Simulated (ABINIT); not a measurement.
# Electron bands of ZrSe₂

ZrSe₂, trigonal, space group P3̄m1 (No. 164), a = 3.766 Å and c = 6.150 Å. The bands below were calculated in ABINIT with the PBE functional (a plane-wave cutoff of 1306 eV). Dots are the computed points. Zero is the top of the valence band.

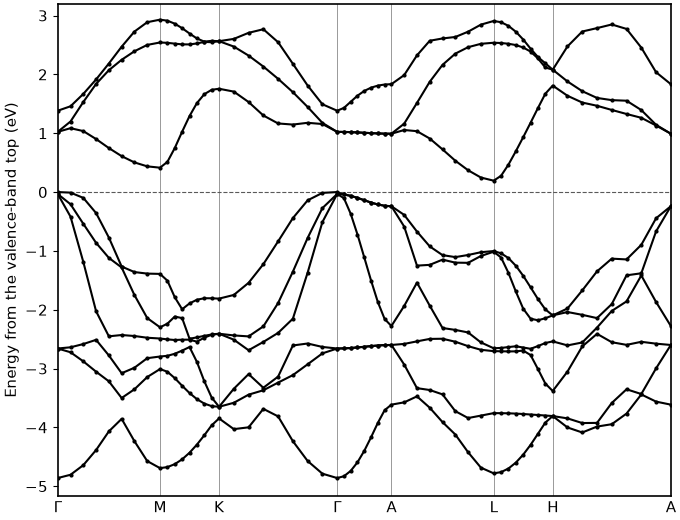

On the lines shown, the highest filled state is at Γ, the lowest empty one at L. The gap between them is 0.19 eV and indirect; the smallest vertical gap is 1.02 eV, at Γ. The uppermost set of filled bands, six in number, spans 4.9 eV on these lines. Gaps from PBE tend to fall short of measured ones, often by a third or more. Spin–orbit coupling isn't included.

Measured cost of this study's runs, whether or not they are used above (ABINIT, PBE, ZrSe2, 3 atoms, cutoff 48 Ha), all on 4 MPI ranks of Arm Neoverse V1, shared host:

| run | k-mesh | wall time |
| --- | --- | --- |
| SCF | 6×6×4 | 86 s |
| bands | – | 1.8 min |

Each time is that of one step. Some steps read the files of earlier runs, which need not all be listed here.
